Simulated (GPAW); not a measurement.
# Energy loss in LiF at growing momentum

Griceite (LiF), cubic, space group Fm3̄m (No. 225), a = 4.028 Å. GPAW computed the loss function with LDA in the random-phase approximation, with local fields, on 16 × 16 × 16 k-points and with Lorentzian lines of 0.20 eV full width. Each curve belongs to one momentum that the fast electron hands over, and is widened by a Gaussian of 0.8 eV, much as a spectrometer would do.

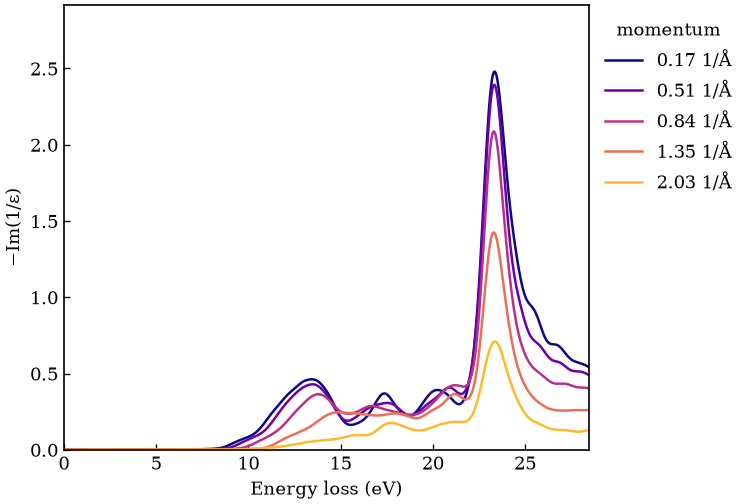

| momentum (1/Å) | highest point (eV) | its height |
| --- | --- | --- |
| 0.17 | 23.4 | 2.48 |
| 0.51 | 23.3 | 2.39 |
| 0.84 | 23.3 | 2.09 |
| 1.35 | 23.3 | 1.43 |
| 2.03 | 23.4 | 0.71 |

The highest point hardly moves, staying within 0.1 eV, while its height goes from 2.48 to 0.71. The momentum points along a body diagonal of the cube.

Small ripples in the curves can come from the mesh. LDA's too small a gap and the missing excitons shift and reshape the losses near the onset.

Wall times in the study that this comes from, which may hold more runs than are used here (GPAW, LDA, LiF, 2 atoms, cutoff 450 eV), all on 1 thread of Arm Neoverse V1, shared host:

| run | k-mesh | local-field cutoff | wall time |
| --- | --- | --- | --- |
| SCF | 10×10×10 | – | 3.9 s |
| states at fixed density | 16×16×16 | – | 16 s |
| loss spectrum | 16×16×16 | 80 eV | 23 s |

Each time is that of one step. Some steps read the files of earlier runs, which need not all be listed here.
